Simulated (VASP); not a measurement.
# H3C2: molecular dynamics

What do the atoms of H3C2 do when heated? The start is a cell from a database of measured crystal structures.

Main program and level: VASP 6.6.1; PBEsol; plane waves and PAW (C, H).

### Step 1. Starting point

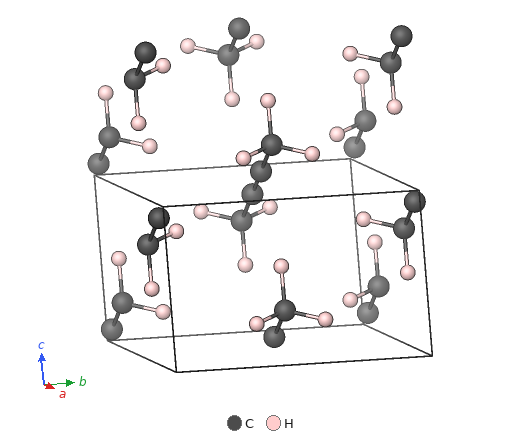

The cell as given, slightly off an axis (carbon dark grey, hydrogen pink). 1×1×2 cells are drawn. This picture shows the conventional cell, with its axes. Some periodic images of atoms are drawn too.

Coordinates:

```
C H
1.0
     3.57945   -3.22764    0.00000
     3.57945    3.22764    0.00000
    -0.78189    0.00000    4.00252
C H
4 6
Direct
  0.72680 0.72680 0.71900
  0.27320 0.27320 0.28100
  0.92130 0.92130 0.91610
  0.07870 0.07870 0.08390
  0.48540 0.21700 0.22810
  0.78300 0.51460 0.77190
  0.51460 0.78300 0.77190
  0.21700 0.48540 0.22810
  0.73000 0.73000 0.45250
  0.27000 0.27000 0.54750
```

### Step 2. Relax the host

First cell and atoms are relaxed at a raised cutoff, so that later runs start from this functional's own cell.

File INCAR:

```
SYSTEM = H3C2
PREC = Normal
ENCUT = 520
EDIFF = 1E-05
NELM = 120
ISMEAR = 0
SIGMA = 0.1
LREAL = Auto
ALGO = Fast
GGA = PS
NBANDS = 21
LORBIT = 11
LWAVE = .FALSE.
LCHARG = .FALSE.
KPAR = 4
LASPH = .TRUE.
IBRION = 2
NSW = 40
ISIF = 3
EDIFFG = -0.03
POTIM = 0.4
```

File POSCAR:

```
H3C2
1.0
    3.5794450000     -3.2276450000      0.0000000000
    3.5794450000      3.2276450000      0.0000000000
   -0.7818911305      0.0000000000      4.0025240002
C H
4 6
Direct
    0.7268000000      0.7268000000      0.7190000000
    0.2732000000      0.2732000000      0.2810000000
    0.9213000000      0.9213000000      0.9161000000
    0.0787000000      0.0787000000      0.0839000000
    0.4854000000      0.2170000000      0.2281000000
    0.7830000000      0.5146000000      0.7719000000
    0.5146000000      0.7830000000      0.7719000000
    0.2170000000      0.4854000000      0.2281000000
    0.7300000000      0.7300000000      0.4525000000
    0.2700000000      0.2700000000      0.5475000000
```

File KPOINTS:

```
Automatic mesh
0
Gamma
3 3 4
0 0 0
```

PAW data sets: C and H (PBE family, release 64).

Launch:

```sh
$ mpirun -np 4 vasp_std
```

The runs that follow: molecular dynamics.

What does the calculation give for the stage 1?

Over the second half of the last stage the temperature averages 313 K (started at 600 K, with no thermostat). The stage lasts 124 fs, and over its second half the mean square displacements average 0.068 Å² for C and 0.41 Å² for H. The run is short and the cell small, so averages carry sampling noise and a crystal can overheat past its melting point. Pair distances beyond half the cell's width count periodic images.

```
stage 1 (nve, 600 to 600 K) : mean temperature over the second half 313 K
```

Measured cost of the runs behind these results (VASP, PBEsol, H3C2), all on 4 MPI ranks of AMD EPYC 7R43 (Zen 3), shared host:

| run | atoms | k-mesh | cutoff | wall time |
| --- | --- | --- | --- | --- |
| cell relaxation | 10 | 3×3×4 | 520 eV | 93 s |
| dynamics of 250 steps | 40 | 1×1×1 | 340 eV | 24 min |

[Lines on the potential files, build, host, timing and source positions are cut from VASP's logs without a mark.]

[Logs are printed without paths, hosts, clocks, repeated set-up lines and the standing remarks that a program may print on its own settings, such as how far it seeks lower states.]

[Hosts, paths, dates, database ids (printed as entryN), source tags and the programs' standing remarks are cut or masked in the printed files.]

[Runs that stopped without an error message from VASP are left out.]
